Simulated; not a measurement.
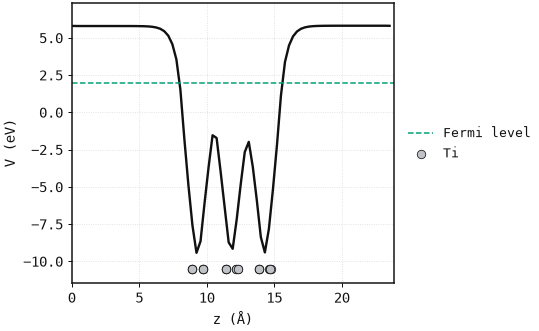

Plane-averaged electrostatic potential energy of an electron across the slab; circles at the bottom mark the heights of the atoms.

This input was run:

```
crystal:
  lattice:
    - [5.772929951, 0.0, 0.0]
    - [0.0, 9.1481646307, 0.0]
    - [0.0, 0.0, 23.8327546571]
  atoms:
    - { symbol: Ti, position: [0.5, 0.375, 0.3356724859] }
    - { symbol: Ti, position: [0.5, 0.875, 0.3356724859] }
    - { symbol: Ti, position: [0.0, 0.375, 0.3356724859] }
    - { symbol: Ti, position: [0.0, 0.875, 0.3356724859] }
    - { symbol: Ti, position: [0.75, 0.125, 0.3706349011] }
    - { symbol: Ti, position: [0.75, 0.625, 0.3706349011] }
    - { symbol: Ti, position: [0.25, 0.125, 0.3706349011] }
    - { symbol: Ti, position: [0.25, 0.625, 0.3706349011] }
    - { symbol: Ti, position: [0.75, 0.375, 0.4405597316] }
    - { symbol: Ti, position: [0.75, 0.875, 0.4405597316] }
    - { symbol: Ti, position: [0.25, 0.375, 0.4405597316] }
    - { symbol: Ti, position: [0.25, 0.875, 0.4405597316] }
    - { symbol: Ti, position: [-0.0035457965, 0.125049413, 0.4741911385] }
    - { symbol: Ti, position: [0.0002360535, 0.6249990641, 0.4777996747] }
    - { symbol: Ti, position: [0.5035136731, 0.1249546157, 0.4742054824] }
    - { symbol: Ti, position: [0.4996521303, 0.6249611242, 0.4777653276] }
    - { symbol: Ti, position: [-0.0032542607, 0.3728082586, 0.5431329291] }
    - { symbol: Ti, position: [-0.0030300825, 0.8770971626, 0.543109321] }
    - { symbol: Ti, position: [0.5033677527, 0.3727958702, 0.543129914] }
    - { symbol: Ti, position: [0.503373371, 0.8771304916, 0.5431323487] }
    - { symbol: Ti, position: [0.2493963546, 0.1249161967, 0.575483566] }
    - { symbol: Ti, position: [0.2501031218, 0.6246773049, 0.5773637208] }
    - { symbol: Ti, position: [0.7500339329, 0.1246119326, 0.5815199865] }
    - { symbol: Ti, position: [0.7499380796, 0.6249118436, 0.5789437] }
basis:
  ecutwfc: 420
kpoints:
  mp_grid: { grid: [3, 2, 1] }
hamiltonian:
  xc: pbe
  dispersion: d3bj
scf:
  occupations: { method: gaussian, width: 0.1 }
output:
  forces: true
  eigenvalues: true
  write_density: true
  volumetric_format: npy
efield:
  axis: 3
  dipole_correction: true
  ramp_width: 0.04
```

Launched with:
```bash
dft run input.yaml --threads 4 --pin off --max-ram 10240MiB --backend cpu --events-out ev --progress --plain --runs-dir out
```

Read off the work function of each face.

Answer. The work function is 3.85 eV on the top face and 3.83 eV on the bottom face. The two vacuum levels nearly agree, so the slab has next to no dipole along its normal.

How thick are slab and vacuum?

Answer. The outermost atoms are 5.9 Å apart, which leaves 18.0 Å of vacuum in a cell 23.8 Å high.

The atoms aren't at rest in this cell (largest force 0.5 eV/Å), so the relaxed material can differ.

Time and hardware: the PBE+D3(BJ) single point behind this (24 atoms in its input) took 21 s of wall time on 4 threads of Intel Xeon 6975P-C (Granite Rapids), with a peak memory of 3.3 GiB. The host was shared with other jobs. The program was a development build.
